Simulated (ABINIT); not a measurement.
Related calculations, starting from BN (Qingsongite).

```cif
data_structure
_symmetry_space_group_name_H-M 'P 1'
_symmetry_Int_Tables_number 1
_cell_length_a 2.5562
_cell_length_b 2.5562
_cell_length_c 2.5562
_cell_angle_alpha 60.000
_cell_angle_beta 60.000
_cell_angle_gamma 60.000
_cell_volume 11.81
loop_
_atom_site_label
_atom_site_type_symbol
_atom_site_fract_x
_atom_site_fract_y
_atom_site_fract_z
_atom_site_occupancy
B1 B 0.00000 0.00000 0.00000 1
N2 N 0.25000 0.25000 0.25000 1
```

The cell and positions come from the Crystallography Open Database and are kept as given unless a step says otherwise.

One G0W0 run on LDA (8×8×8 mesh, 68 bands, screening to 244.9 eV, Godby-Needs plasmon pole) corrected all points of the mesh. The rows give the lowest empty level at some of them and its correction, each set counted from its own valence top. Program: ABINIT 10.8.3.

| k point | LDA level (eV) | correction (eV) |
| --- | --- | --- |
| (0.500, 0.500, 0.000) | 4.42 | 1.789 |
| (-0.375, 0.500, 0.125) | 6.466 | 1.931 |
| (-0.375, 0.375, 0.125) | 8.256 | 2.063 |
| Γ | 8.748 | 2.195 |
| (-0.250, 0.375, 0.125) | 9.274 | 2.151 |
| (-0.125, 0.125, 0.000) | 9.582 | 2.262 |
| (0.500, 0.000, 0.000) | 10.27 | 1.848 |

Fit the values against the LDA level by a straight line and predict the withheld point, (0.500, 0.375, 0.125) (LDA level = 7.102). How good is the prediction?

Least squares: the means are x = 8.144 and y = 2.034 eV; Σ(x − x̄)(y − ȳ) = 1.251 and Σ(x − x̄)² = 24.9, so the slope is 0.05025.

correction: 1.625 +0.0503 x eV, with an r.m.s. residual of 0.139 eV. It predicts 1.982 eV; the run gave 1.972 eV, a miss of −0.010 eV, 2 % of the range of the series. The miss is well under the scatter of the fit, which is partly luck.

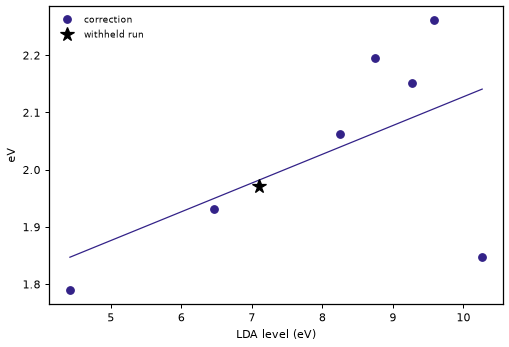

The fit and the withheld run.

A rigid shift has slope zero. Here the lowest empty band is stretched by 5.0 %, and over these points the correction spans 0.47 eV. The scatter about the line shows that the correction follows the character of each state, not its energy alone.

Limits: not at the basis limit.

Measured cost of this study's runs, whether or not they are used above (ABINIT, LDA, BN, 2 atoms, cutoff 36 Ha), all on 4 MPI ranks of Arm Neoverse N1, shared host:

| run | k-mesh | bands | screening cutoff | frequencies | wall time |
| --- | --- | --- | --- | --- | --- |
| SCF | 10×10×10 | – | – | – | 7.1 s |
| states at fixed density | 8×8×8 | 76 | – | – | 13 s |
| screening | 8×8×8 | 68 | 9 Ha | plasmon pole | 89 s |
| G0W0 self-energy | 8×8×8 | 68 | 9 Ha | plasmon pole | 16 min |

Each time is that of one step. Some steps read the files of earlier runs, which need not all be listed here.

[Paths, hosts, dates, memory and timing lines, banners, echoed tables and standing remarks are left out of the program output.]

[Logs are printed without paths, hosts, clocks, repeated set-up lines and the standing remarks that a program may print on its own settings, such as how far it seeks lower states.]

[Runs of the session that timed out or met a known fault of the program may be left out.]

[Hosts, paths, dates, database ids (printed as entryN), source tags and the programs' standing remarks are cut or masked in the printed files.]

[G0W0 gaps are taken among the corrected bands and points alone; a level outside them can change the order at an edge.]

[Where the unnamed code stands beside ABINIT at settings called matched, ABINIT's density can come from a denser mesh and the files from another edition; pairs whose starting gaps differed by over 0.03 eV were left out, so agreement reads better than it is.]
